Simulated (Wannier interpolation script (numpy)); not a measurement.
# Reading the Nernst effect of VAu₄ off its Hall curve

VAu₄, tetragonal, space group I4/m (No. 87); a = 6.491 Å and c = 4.030 Å. The run is a PBE calculation with spin–orbit coupling in Quantum ESPRESSO; Wannier functions (4 × 4 × 4 k-points) carry it to the 56 × 56 × 56 points of the sum, with Fermi occupations at 300 K. The Hall and Nernst conductivities are counted along the magnetisation, which lies along the c axis.

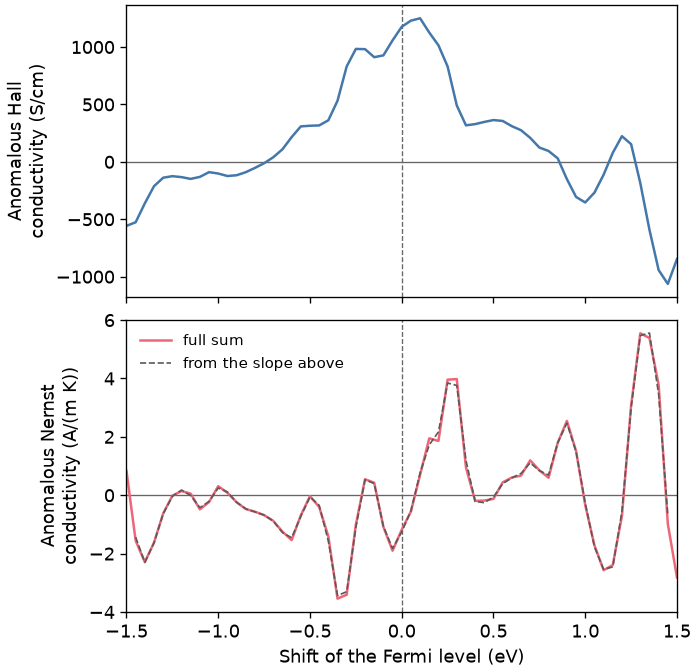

At the Fermi level the Hall conductivity is 1180 S/cm and the Nernst conductivity −1.19 A/(m K). The dashed line is the Mott formula, α = −(π²/3)(k_B²T/e) dσ/dE, taken on the upper curve with its step of 0.05 eV. It gives −1.26 A/(m K) at zero shift, close to the full sum. The Nernst conductivity lies farthest from zero at +1.30 eV, with 5.54 A/(m K), where the Hall curve is steep. The shift moves the filling alone; the bands stay those of the pure crystal. Only the intrinsic part is computed, which comes from the bands of the perfect crystal; scattering at impurities adds to it in experiment.

Measured cost of this study's runs, whether or not they are used above (PBE, spin-orbit, VAu4, 5 atoms, cutoff 966 eV), on shared hosts:

| program | run | k-mesh | hardware | wall time |
| --- | --- | --- | --- | --- |
| Quantum ESPRESSO's pw.x | SCF | 6×6×6 | 8 MPI ranks of Arm Neoverse V2 | 12 min |
| Quantum ESPRESSO's pw.x | states at fixed density | 4×4×4 | 8 MPI ranks of Arm Neoverse V2 | 11 min |
| Wannier interpolation script | sums over meshes up to 56×56×56 | 4×4×4 | 8 threads of Arm Neoverse V2 | 4.5 min |

Each time is that of one step. Some steps read the files of earlier runs, which need not all be listed here.
